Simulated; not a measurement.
Single-point calculation of Nb2B2

Nb2B2, computed with RHF/def2-TZVP.

The geometry comes from this level: r2SCAN-D4/def2-TZVP.

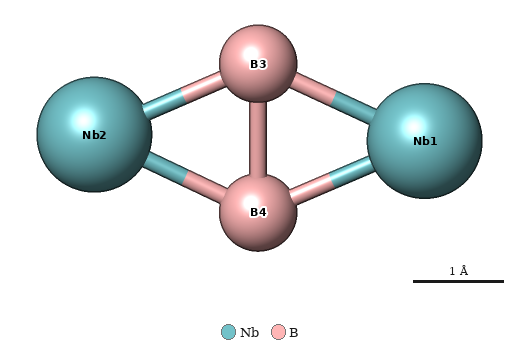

Fig. 1: The structure as given in the input (ball-and-stick view, seen at a tilt; atoms are numbered from 1 in the order of the input). Sticks mark near contacts. Bond lengths as drawn: B–B 1.73 Å and B–Nb 2.02 to 2.05 Å.

**Summary**

- outcome: converged
- total energy: −4401.9378 eV
- SCF solution under orbital rotations: stable
- HOMO: −6.04 eV
- LUMO: −0.06 eV
- hardware: 4 threads of Arm Neoverse V1, 23 GiB of memory available, shared host
- wall time: 2.2 s (CPU time 7.5 s)
- peak memory: 0.37 GiB

**Input**
```yaml
crystal:
  periodic: [false, false, false]
  atoms:
    - {symbol: Nb, position_ang: [1.850365, -0.048131, 0.019993]}
    - {symbol: Nb, position_ang: [-1.836226, 0.040506, -0.029528]}
    - {symbol: B, position_ang: [0.016490, 0.694434, -0.512655]}
    - {symbol: B, position_ang: [-0.030620, -0.686808, 0.522189]}
basis:
  gaussian: {orbitals: def2-TZVP, initial_orbitals: start.molden}
hamiltonian: {xc: hf}
scf: {omitted_lower_state_checks: [starts]}
output: {orbitals: {seedname: orbitals}}
```

Launch command:
```bash
dft run in.yaml --threads 4 --pin off --events-out ev --progress --plain --max-ram 3916MiB
```

**What the program printed**
```
Functional definition: HF
  name "HF"
  cite "Fock, Z. Phys. 61, 126 (1930) doi:10.1007/BF01340294"
  parent pbe
  exchange = exact_x
  correlation = 0
these checks for a lower state are left out or cut short: starts
1348 factors; their error is unknown
mean field evaluation 1: about -4400.5705 eV, gradient 1.6e1 eV
mean field evaluation 2: about -4401.7489 eV, gradient 1.5e0 eV
mean field evaluation 4: about -4401.9371 eV, gradient 6.1e-1 eV
mean field evaluation 8: about -4401.9378 eV, gradient 1.8e-3 eV
mean field evaluation 16: about -4401.9378 eV, gradient 1.1e-5 eV
mean field -4401.93777279 eV, -161.7682294093 hartree, gradient 4.4e-6 eV, S^2 0.000000; 0 other end points of the search recorded, 0 dependent functions left out
reference -4401.93777279 eV, -161.7682294093 hartree; 18, 18 occupied and 124, 124 virtual orbitals, 1348 factors
Total energy: -4401.93777279 eV, -161.7682294093 hartree
Checks for a lower state left out: starts
```

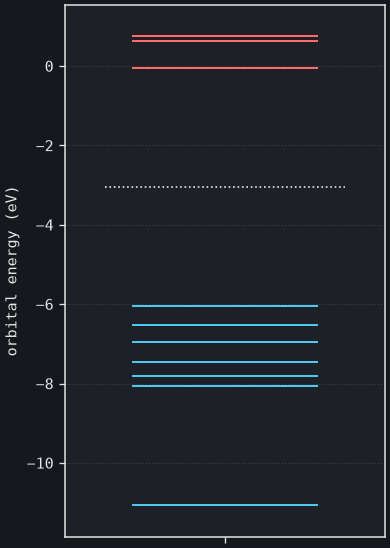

Fig. 2: Orbital energies near the frontier; the dotted line parts filled from empty levels, and levels within 0.02 eV of each other stand side by side. Highest filled −6.04 eV, lowest empty −0.06 eV, 5.98 eV apart.
